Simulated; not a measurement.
## O_N in Si3N4 (P6_3/m), charge −1

Aim: the structure, spin and electronic states of O_N in Si3N4 (P6_3/m) with charge −1. The model is a cell of 126 host atoms with 1 N taken out and 1 O put in.

Method: plane-wave PAW DFT, PBEsol; relaxation and single points of a defect supercell at fixed charge in a uniform background.

## (1) The structure

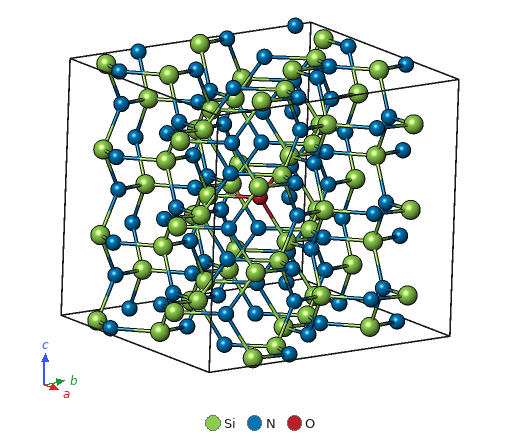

The cell as given, slightly off an axis (silicon green, nitrogen blue, oxygen red). Bonds to atoms that aren't drawn are left out. Some periodic images of atoms are drawn too.

The cell holds 126 atoms: 54 Si, 71 N and 1 O. Its edges and angles: a = 13.206 Å, b = 13.206 Å, c = 8.731 Å, α = 90.0°, β = 90.0°, γ = 120.0°. It derives from Si3N4 (space group P6_3/m). Nearest the centre at fractional (0.576, 0.453, 0.583): O83 at 0.00 Å, Si101 at 1.74 Å, Si59 at 1.74 Å, Si56 at 1.74 Å, N62 at 2.78 Å, N123 at 2.82 Å, N81 at 2.82 Å, N116 at 2.82 Å. The cell carries charge −1.

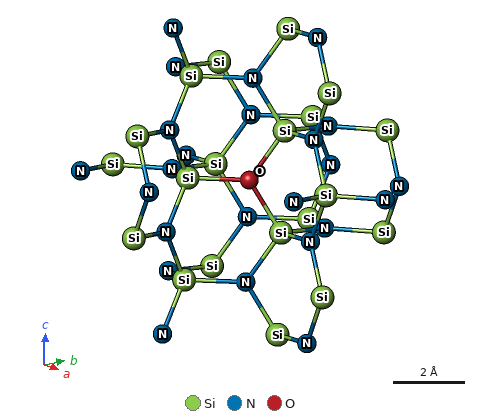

The atoms within 5 Å of the centre.

Screening for the image-charge correction: ε∞ = (4.29, 4.29, 4.37), ε0 = (8.29, 8.29, 8.25), from a response run on this crystal (DFPT, PBEsol) at that run's own cell.

The cell's shortest repeat is 8.7 Å.

## (2) Relaxation, PBEsol

Random displacements of about 0.05 Å break the site symmetry at the start, so that the relaxation can reach a distorted minimum if there is one. Forces are taken at one point at (¼, ¼, ¼). The cell holds 1 electron more than the neutral one, with a uniform background that keeps it neutral on the whole.

File qm1.relax/input.yaml:

```yaml
crystal:
  lattice:
    - [11.43668588, 6.60297367, 0.0]
    - [-11.43668588, 6.60297367, 0.0]
    - [0.0, 0.0, 2.91025578]
  atoms:
    - { symbol: Si, position: [0.01950046, 0.80655545, 0.75] }
    - { symbol: Si, position: [0.3528338, 0.47322211, 0.75] }
    - { symbol: Si, position: [0.68616713, 0.13988878, 0.75] }
    - { symbol: Si, position: [0.21294502, 0.01950046, 0.25] }
    - { symbol: Si, position: [0.54627835, 0.68616713, 0.25] }
    - { symbol: Si, position: [0.87961168, 0.3528338, 0.25] }
    - { symbol: Si, position: [0.13988878, 0.45372165, 0.25] }
    - { symbol: Si, position: [0.47322211, 0.12038832, 0.25] }
    - { symbol: Si, position: [0.80655545, 0.78705498, 0.25] }
    - { symbol: Si, position: [0.19344455, 0.21294502, 0.75] }
    - { symbol: Si, position: [0.52677789, 0.87961168, 0.75] }
    - { symbol: Si, position: [0.86011122, 0.54627835, 0.75] }
    - { symbol: Si, position: [0.12038832, 0.6471662, 0.75] }
    - { symbol: Si, position: [0.45372165, 0.31383287, 0.75] }
    - { symbol: Si, position: [0.78705498, 0.98049954, 0.75] }
    - { symbol: Si, position: [0.31383287, 0.86011122, 0.25] }
    - { symbol: Si, position: [0.6471662, 0.52677789, 0.25] }
    - { symbol: Si, position: [0.98049954, 0.19344455, 0.25] }
    - { symbol: "N", position: [0.0, 0.66666667, 0.75] }
    - { symbol: "N", position: [0.33333333, 0.33333333, 0.75] }
    - { symbol: "N", position: [0.66666667, 0.0, 0.75] }
    - { symbol: "N", position: [0.0, 0.33333333, 0.25] }
    - { symbol: "N", position: [0.33333333, 0.0, 0.25] }
    - { symbol: "N", position: [0.66666667, 0.66666667, 0.25] }
    - { symbol: "N", position: [0.21345843, 0.45653274, 0.75] }
    - { symbol: "N", position: [0.54679176, 0.12319941, 0.75] }
    - { symbol: "N", position: [0.8801251, 0.78986608, 0.75] }
    - { symbol: "N", position: [0.09025902, 0.8801251, 0.25] }
    - { symbol: "N", position: [0.42359235, 0.54679176, 0.25] }
    - { symbol: "N", position: [0.75692569, 0.21345843, 0.25] }
    - { symbol: "N", position: [0.12319941, 0.57640765, 0.25] }
    - { symbol: "N", position: [0.45653274, 0.24307431, 0.25] }
    - { symbol: "N", position: [0.78986608, 0.90974098, 0.25] }
    - { symbol: "N", position: [0.21013392, 0.09025902, 0.75] }
    - { symbol: "N", position: [0.54346726, 0.75692569, 0.75] }
    - { symbol: "N", position: [0.87680059, 0.42359235, 0.75] }
    - { symbol: "N", position: [0.1198749, 0.21013392, 0.25] }
    - { symbol: "N", position: [0.45320824, 0.87680059, 0.25] }
    - { symbol: "N", position: [0.78654157, 0.54346726, 0.25] }
    - { symbol: "N", position: [0.24307431, 0.78654157, 0.75] }
    - { symbol: "N", position: [0.57640765, 0.45320824, 0.75] }
    - { symbol: "N", position: [0.90974098, 0.1198749, 0.75] }
  supercell: [1, 1, 3]
  defects: [{ substitution: { at: 82, symbol: O } }]
total_charge: -1
basis:
  ecutwfc: 420
  xc_grid: 2
hamiltonian:
  xc: pbesol
  pseudopotentials: { kind: paw, paw: { folder: soft_1 }, xc_functional: pbe }
kpoints:
  mp_grid: { grid: [1, 1, 1], shift: [0.25, 0.25, 0.25] }
scf:
  occupations: { method: fixed }
  max_iter: 80
output:
  forces: true
  charged_corrections: { epsilon: [4.29, 4.29, 4.37], static_epsilon: [8.29, 8.29, 8.25] }
relax:
  f_tol: 0.02
  max_steps: 80
  random_displacement: { amplitude: 0.05, seed: 8900 }
checkpoint:
  write: "../qm1.relax.run"
  compress: false
  write_wavefunctions: true
  write_every: 100000
```

The run is started by

```sh
$ dft run input.yaml --threads 8 --pin off --max-ram 22609MiB --backend cpu --events-out ev --progress --plain --runs-dir out
```

Numbers of over 12 decimals in the logs are rounded to 6 here.

The program printed:

```text
[... repeated set-up lines and file paths are left out, and long positions are rounded to six places ...]
Engine: dft, aarch64-unknown-linux-gnu
Pseudopotentials: kind: paw
Pseudopotential: Si, paw, valence charge 4, recommended cutoff 420 eV (normal), soft_1/Si.paw
Pseudopotential: N, paw, valence charge 5, recommended cutoff 420 eV (normal), soft_1/N.paw
Pseudopotential: O, paw, valence charge 6, recommended cutoff 420 eV (normal), soft_1/O.paw
Functional definition: PBEsol
  exchange = pbesol_x
  correlation = pbesol_c
Crystal: 126 atoms, lattice volume = 1318.628 Å³
Basis set: ecut = 420 eV, 25805 PW (Γ), exchange–correlation on 180×180×120 points (8 copies of the dense FFT grid, shifted against one another)
Bands: 415, of which v1, the nominal top of the filled ones, is band 289 counted from 1 (288 counted from 0)
Symmetry: 1 space group operations
k-points: 1
Non-local potential: Si, projectors of the file, l = 0: 2, l = 1: 2, l = 2: 1
Non-local potential: N, projectors of the file, l = 0: 2, l = 1: 2, l = 2: 1
Non-local potential: O, projectors of the file, l = 0: 2, l = 1: 2, l = 2: 1
PAW form: soft (Blöchl's): semilocal exchange-correlation on the pseudo side does not see the compensation charge
PAW frozen core: Si, regenerated for the run's functional, and the local potential with it (the file was generated under x = pbe(κ = 0.804, μ = 0.219515), c = pbe(β = 0.066725))
PAW frozen core: N, regenerated for the run's functional, and the local potential with it (the file was generated under x = pbe(κ = 0.804, μ = 0.219515), c = pbe(β = 0.066725))
PAW frozen core: O, regenerated for the run's functional, and the local potential with it (the file was generated under x = pbe(κ = 0.804, μ = 0.219515), c = pbe(β = 0.066725))
PAW one-centre angular grid: Si, 110 points (default); XC on 64 Gauss nodes
PAW one-centre angular grid: N, 110 points (default); XC on 64 Gauss nodes
PAW one-centre angular grid: O, 110 points (default); XC on 64 Gauss nodes
Initial density: superposition of atomic densities (chi_scale 0.1, normalization cell, long waves kept (reshape's long-wave potential 0.20 eV rms))
Initial wavefunctions: pseudopotential atomic-orbital guess
Functional: x = pbesol(κ = 0.804, μ = 0.123457), c = pbesol(β = 0.046)
SCF iter   1: F=—  HF=-61220.092048 eV  |F-HF|=—  |Δ(HF+E_count)|=         —  Δρ=1.46e-1  dr2=3.04e2  ethr=3.10e-3  ⟨swp⟩=7.0  Hψ=1655  notcnv=0  defer=121
preconditioner: auto → Resta (q_TF=auto, 2.378 Å⁻¹)  ε∞=3.6  [insulator: Δε(μ)=0.026 eV  Ē_g=15.359 eV  n_scr=282 (ndim 8)  ℏωp=24.6 eV  f_vac=0.011  ε∞_Penn≈3.6]
SCF iter   2: F=—  HF=-61129.478398 eV  |F-HF|=—  |Δ(HF+E_count)|=    9.06e1  Δρ=4.88e-2  dr2=1.88e1  ethr=3.10e-3  ⟨swp⟩=4.0  Hψ=951  notcnv=0  defer=121
SCF iter   3: F=—  HF=-61126.009424 eV  |F-HF|=—  |Δ(HF+E_count)|=    3.47e0  Δρ=2.41e-2  dr2=4.64e0  ethr=3.10e-3  ⟨swp⟩=2.0  Hψ=717  notcnv=0  defer=123
SCF iter   4: F=—  HF=-61125.732507 eV  |F-HF|=—  |Δ(HF+E_count)|=   2.77e-1  Δρ=1.10e-2  dr2=2.69e0  ethr=8.02e-4  ⟨swp⟩=4.0  Hψ=727  notcnv=0  defer=124
SCF iter   5: F=—  HF=-61125.286663 eV  |F-HF|=—  |Δ(HF+E_count)|=   4.46e-1  Δρ=1.82e-3  dr2=9.01e-2  ethr=4.65e-4  ⟨swp⟩=4.0  Hψ=596  notcnv=0  defer=124
SCF iter   6: F=—  HF=-61125.304836 eV  |F-HF|=—  |Δ(HF+E_count)|=   1.82e-2  Δρ=9.10e-4  dr2=2.40e-2  ethr=1.56e-5  ⟨swp⟩=4.0  Hψ=719  notcnv=0  defer=124
SCF iter   7: F=—  HF=-61125.309912 eV  |F-HF|=—  |Δ(HF+E_count)|=   5.08e-3  Δρ=4.89e-4  dr2=8.18e-3  ethr=4.16e-6  ⟨swp⟩=3.0  Hψ=588  notcnv=0  defer=124
SCF iter   8: F=—  HF=-61125.310035 eV  |F-HF|=—  |Δ(HF+E_count)|=   1.24e-4  Δρ=1.59e-4  dr2=4.97e-4  ethr=1.41e-6  ⟨swp⟩=3.0  Hψ=707  notcnv=0  defer=124
SCF iter   9: F=—  HF=-61125.310410 eV  |F-HF|=—  |Δ(HF+E_count)|=   3.74e-4  Δρ=8.38e-5  dr2=1.17e-4  ethr=8.60e-8  ⟨swp⟩=3.0  Hψ=584  notcnv=0  defer=124
SCF iter  10: F=—  HF=-61125.310495 eV  |F-HF|=—  |Δ(HF+E_count)|=   8.57e-5  Δρ=3.77e-5  dr2=2.16e-5  ethr=2.02e-8  ⟨swp⟩=3.0  Hψ=584  notcnv=0  defer=124
SCF iter  11: F=-61125.310505 eV  HF=-61125.310505 eV  |F-HF|=3.53e-7  |Δ(HF+E_count)|=   9.44e-6  Δρ=1.21e-5  dr2=2.95e-6  ethr=1.73e-9  ⟨swp⟩=5.0  Hψ=1218  notcnv=0
SCF 1 converged in 11 iterations: F = -61125.310505 eV  dr2 = 2.95e-6
  greatest PAW one-centre occupation: 0.894 electrons in one spin orbital (limit 2), on the O atom at site 82 (counted from 0), in its partial waves of l = 0
relax step   1: F+E_penalty+E_count = -61125.31050454 eV  Δ(F+E_penalty+E_count) = +0.000e0 eV  max|allowed force component| = 3.386e0 eV/Å  Δτ_max = 0.0000 Å  (11 SCF iters, dr2 threshold 1.00e-5 eV, accepted)
[... the SCF cycles and remarks between the steps are left out from here to the last step ...]
relax step   2: F+E_penalty+E_count = -61128.62279747 eV  Δ(F+E_penalty+E_count) = -3.312e0 eV  max|allowed force component| = 1.947e0 eV/Å  Δτ_max = 0.0499 Å  (5 SCF iters, dr2 threshold 1.00e-4 eV, accepted)
relax step   3: F+E_penalty+E_count = -61130.65487017 eV  Δ(F+E_penalty+E_count) = -2.032e0 eV  max|allowed force component| = 1.008e0 eV/Å  Δτ_max = 0.2000 Å  (6 SCF iters, dr2 threshold 1.00e-4 eV, accepted)
relax step   4: F+E_penalty+E_count = -61131.35031799 eV  Δ(F+E_penalty+E_count) = -6.954e-1 eV  max|allowed force component| = 2.103e0 eV/Å  Δτ_max = 0.2000 Å  (6 SCF iters, dr2 threshold 1.00e-4 eV, accepted)
relax step   5: F+E_penalty+E_count = -61131.86138057 eV  Δ(F+E_penalty+E_count) = -5.111e-1 eV  max|allowed force component| = 1.958e0 eV/Å  Δτ_max = 0.1067 Å  (5 SCF iters, dr2 threshold 1.00e-4 eV, accepted)
relax step   6: F+E_penalty+E_count = -61131.61811335 eV  Δ(F+E_penalty+E_count) = +2.433e-1 eV  max|allowed force component| = 3.999e0 eV/Å  Δτ_max = 0.1951 Å  (6 SCF iters, dr2 threshold 1.00e-4 eV, rejected (line search))
relax step   7: F+E_penalty+E_count = -61132.14557570 eV  Δ(F+E_penalty+E_count) = -2.842e-1 eV  max|allowed force component| = 5.308e-1 eV/Å  Δτ_max = 0.0863 Å  (9 SCF iters, accepted)
relax step   8: F+E_penalty+E_count = -61132.21625956 eV  Δ(F+E_penalty+E_count) = -7.068e-2 eV  max|allowed force component| = 7.379e-1 eV/Å  Δτ_max = 0.1000 Å  (6 SCF iters, dr2 threshold 2.07e-5 eV, accepted)
relax step   9: F+E_penalty+E_count = -61132.30841983 eV  Δ(F+E_penalty+E_count) = -9.216e-2 eV  max|allowed force component| = 8.689e-1 eV/Å  Δτ_max = 0.1462 Å  (6 SCF iters, dr2 threshold 4.00e-5 eV, accepted)
relax step  10: F+E_penalty+E_count = -61132.43723310 eV  Δ(F+E_penalty+E_count) = -1.288e-1 eV  max|allowed force component| = 6.643e-1 eV/Å  Δτ_max = 0.1147 Å  (5 SCF iters, dr2 threshold 1.00e-4 eV, accepted)
relax step  11: F+E_penalty+E_count = -61132.56682044 eV  Δ(F+E_penalty+E_count) = -1.296e-1 eV  max|allowed force component| = 1.812e0 eV/Å  Δτ_max = 0.1951 Å  (5 SCF iters, dr2 threshold 1.00e-4 eV, accepted)
relax step  12: F+E_penalty+E_count = -61132.64064729 eV  Δ(F+E_penalty+E_count) = -7.383e-2 eV  max|allowed force component| = 6.736e-1 eV/Å  Δτ_max = 0.2000 Å  (5 SCF iters, dr2 threshold 1.00e-4 eV, accepted)
relax step  13: F+E_penalty+E_count = -61132.68404609 eV  Δ(F+E_penalty+E_count) = -4.340e-2 eV  max|allowed force component| = 5.710e-1 eV/Å  Δτ_max = 0.0898 Å  (5 SCF iters, dr2 threshold 6.27e-5 eV, accepted)
relax step  14: F+E_penalty+E_count = -61132.69787422 eV  Δ(F+E_penalty+E_count) = -1.383e-2 eV  max|allowed force component| = 5.835e-1 eV/Å  Δτ_max = 0.0673 Å  (5 SCF iters, dr2 threshold 4.51e-5 eV, accepted)
relax step  15: F+E_penalty+E_count = -61132.73040284 eV  Δ(F+E_penalty+E_count) = -3.253e-2 eV  max|allowed force component| = 1.356e-1 eV/Å  Δτ_max = 0.0463 Å  (5 SCF iters, dr2 threshold 1.00e-4 eV, accepted)
relax step  16: F+E_penalty+E_count = -61132.73079553 eV  Δ(F+E_penalty+E_count) = -3.927e-4 eV  max|allowed force component| = 1.736e-1 eV/Å  Δτ_max = 0.0355 Å  (6 SCF iters, dr2 threshold 1.15e-6 eV, accepted)
relax step  17: F+E_penalty+E_count = -61132.73925176 eV  Δ(F+E_penalty+E_count) = -8.456e-3 eV  max|allowed force component| = 2.882e-2 eV/Å  Δτ_max = 0.0276 Å  (6 SCF iters, dr2 threshold 1.88e-6 eV, accepted)
relax step  18: F+E_penalty+E_count = -61132.73941107 eV  Δ(F+E_penalty+E_count) = -1.593e-4 eV  max|allowed force component| = 3.109e-2 eV/Å  Δτ_max = 0.0027 Å  (5 SCF iters, accepted)
SCF iter   1: F=—  HF=-61132.740188 eV  |F-HF|=—  |Δ(HF+E_count)|=         —  Δρ=4.80e-5  dr2=2.43e-5  ethr=4.78e-8  ⟨swp⟩=5.0  Hψ=794  notcnv=0  defer=122
SCF iter   2: F=—  HF=-61132.739454 eV  |F-HF|=—  |Δ(HF+E_count)|=   7.34e-4  Δρ=2.45e-5  dr2=5.71e-6  ethr=4.20e-9  ⟨swp⟩=2.0  Hψ=712  notcnv=0  defer=122
SCF iter   3: F=—  HF=-61132.739453 eV  |F-HF|=—  |Δ(HF+E_count)|=   1.65e-6  Δρ=7.02e-6  dr2=5.12e-7  ethr=9.87e-10  ⟨swp⟩=2.0  Hψ=582  notcnv=0  defer=122
SCF iter   4: F=-61132.739452 eV  HF=-61132.739452 eV  |F-HF|=6.69e-9  |Δ(HF+E_count)|=   1.12e-7  Δρ=1.64e-6  dr2=3.00e-8  ethr=1.73e-11  ⟨swp⟩=5.0  Hψ=1287  notcnv=0
SCF 19 converged in 4 iterations: F = -61132.739452 eV  dr2 = 3.00e-8
relax step  19: F+E_penalty+E_count = -61132.73945244 eV  Δ(F+E_penalty+E_count) = -4.136e-5 eV  max|allowed force component| = 8.717e-3 eV/Å  Δτ_max = 0.0014 Å  (4 SCF iters, accepted)
NSCF: frozen V_eff on 1 k-points
the band table was solved once a step of the walk had ended and its energy, with any forces and stress, was formed, with the checks that follow a solve (2191 applications of the Hamiltonian). They found nothing against the state; [...]
SCF converged after 4 iterations
Free energy (F): -61132.739452 eV
Harris-Foulkes:  -61132.739452 eV  (|F-HF|=6.69e-9)
Internal energy: -61132.739452 eV  (E = F + TS)
E sigma→0 (E₀):  -61132.739452 eV
Fermi energy:    9.435982 eV
--- Per-component energies (eV) ---
  E_band       = 486.605560
  E_kinetic    = 12012.200325
  E_local      = -18527.968927  (includes V_loc(G=0)·N_el)
  E_nonlocal   = 3694.914810
  E_hartree    = 6546.607356
  E_xc         = -7397.612632
  E_vxc        = -8162.767855  (∫ρ·V_xc dr)
  E_paw        = -35830.452362  (= ΣΔE_a)
  E_vpaw       = -1623.052625  (= ΣTr[D̂ρ^β])
  E_aug_tail   = 0.064547  (compensation charges beyond the density's cutoff)
  E_ewald      = -21634.227152
  E_core_change = 3.734582  (= ΣΔE_core)
  E_smearing   = -0.000000  (= −TS)
  E_closure    = 0.000000  (closes the sum)
  E_deformation_potential = -16.269782  (in the stress; not in F)
  Σ components = -61132.739452   (vs F -61132.739452, Δ=0.00e0)
--- Forces (eV/Å), atoms counted from 1 ---
  atom   1  Si     0.00034990     0.00033137    -0.00019437
  atom   2  Si     0.00106408    -0.00079521     0.00111346
  [... 53 atoms left out ...]
  atom  56  Si     0.00304851     0.00163336     0.00270156
  [... 2 atoms left out ...]
  atom  59  Si     0.00413003    -0.00267653     0.00620736
  [... 2 atoms left out ...]
  atom  62  N     -0.00193855    -0.00458180     0.00142465
  [... 11 atoms left out ...]
  atom  74  N      0.00082256     0.00004935    -0.00194785
  [... 6 atoms left out ...]
  atom  81  N     -0.00160259    -0.00020615    -0.00237049
  [... 1 atom left out ...]
  atom  83  O     -0.00578507     0.00871664    -0.00704395
  [... 17 atoms left out ...]
  atom 101  Si    -0.00006401    -0.00215841     0.00123006
  [... 6 atoms left out ...]
  atom 108  N      0.00135888    -0.00009765     0.00029629
  [... 7 atoms left out ...]
  atom 116  N      0.00126807    -0.00165896    -0.00180859
  [... 6 atoms left out ...]
  atom 123  N     -0.00120788    -0.00131877    -0.00180366
  [... 3 atoms left out ...]
  max |Σ_I F_I| component: 4.12e-5 eV/Å
--- Charged-cell corrections in eV (Makov–Payne, q = -1.000 e, ε = [8.290, 8.290, 8.250]) ---
  F (periodic)     = -61132.739452  (uncorrected; the corrections below are reported, never added to it)
  E_corr1          = +0.218289  (monopole, q²α_M/2ε̄L, of the cell on which ε is isotropic)
  F Makov-Payne    = -61132.521163  (F + E_corr1; no measured alignment; for a localised charge, not one spread in a band: unchecked)
  no potential alignment in this run, which stands beside a crystal: run the host's input off dft write-host-input, and read the two finished runs by dft place-levels (neither reads a slab, a wire or a sheet, whose cell leaves a vacuum)
--- Band table (eV) ---
  k-point 0: bands = ["-11.5091", "-9.8704", "-9.7489", "-9.5372", [... 407 left out ...] "17.1303", "17.1655", "17.1840", "17.2080"]
--- Relaxed structure (19 steps of the walk, 18 accepted, 0 SCFs on fresh bases) ---
  F+E_penalty+E_count = -61132.73945244 eV   max|allowed force component| = 8.717e-3 eV/Å
  atoms:
    - { symbol: Si, position: [0.018958, 0.806192, 0.252542] }
    - { symbol: Si, position: [0.352213, 0.473702, 0.250049] }
    [... 53 atoms left out ...]
    - { symbol: Si, position: [0.430050, 0.298552, 0.569092] }
    [... 2 atoms left out ...]
    - { symbol: Si, position: [0.645735, 0.523002, 0.445121] }
    [... 2 atoms left out ...]
    - { symbol: N, position: [0.315863, 0.324569, 0.589156] }
    [... 11 atoms left out ...]
    - { symbol: N, position: [0.446260, 0.232088, 0.407882] }
    [... 6 atoms left out ...]
    - { symbol: N, position: [0.787733, 0.541586, 0.421633] }
    [... 1 atom left out ...]
    - { symbol: O, position: [0.511614, 0.432554, 0.513204] }
    [... 17 atoms left out ...]
    - { symbol: Si, position: [0.662632, 0.535741, 0.734080] }
    [... 6 atoms left out ...]
    - { symbol: N, position: [0.670619, 0.673009, 0.759988] }
    [... 7 atoms left out ...]
    - { symbol: N, position: [0.458115, 0.247591, 0.739744] }
    [... 6 atoms left out ...]
    - { symbol: N, position: [0.801241, 0.552651, 0.757947] }
    [... 3 atoms left out ...]
```

Wall time 4.6 min (8 threads of Arm Neoverse V2, shared host); peak memory 3.1 GiB.

[end of part 1 of 2]

[Logs are printed without paths, hosts, clocks, repeated set-up lines and the standing remarks that a program may print on its own settings, such as how far it seeks lower states.]

[Hosts, paths, dates, database ids (printed as entryN), source tags and the programs' standing remarks are cut or masked in the printed files.]

[A defect's name tells the site on which it was built; relaxed atoms can leave that site.]

[For some hosts the program warned that the k-mesh of the response run may be too coarse for force constants and the static dielectric constant; such warnings are not shown here.]
